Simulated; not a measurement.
# MgCl₂: absorption of a single sheet

A sheet of MgCl₂, a = 3.676 Å in the plane. Its cell was built from a single layer of CdCl₂, with all Cd replaced by Mg. The run used PBE, for independent particles, on a mesh of 16 × 16 × 1 k-points, with Gaussian lines of 0.17 eV full width. The curve is for a free sheet in a vacuum, with light falling on it at a right angle.

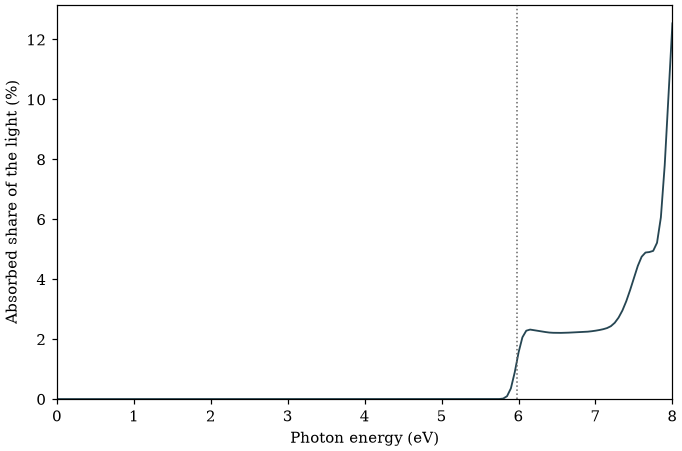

The dotted line marks the smallest vertical gap on the mesh, 5.97 eV. In the range drawn absorption is largest at the end of the plot, with 12.5 %.

The attraction between electron and hole, which binds excitons especially strongly in sheets, is left out. Local fields are left out too. PBE as a rule gives too small a gap, which the missing attraction, strong in sheets, offsets in part. Whether the sheet is stable in this form isn't tested.

Unless a measurement is named, the values are calculated.

Cost of the run (SCF and optical response, PBE, MgCl2, 3 atoms, k-mesh 8×8×1, cutoff 420 eV, dense mesh 16×16×1): 16 s of wall time on 4 threads of AMD EPYC 9R45 (Zen 5), shared host.
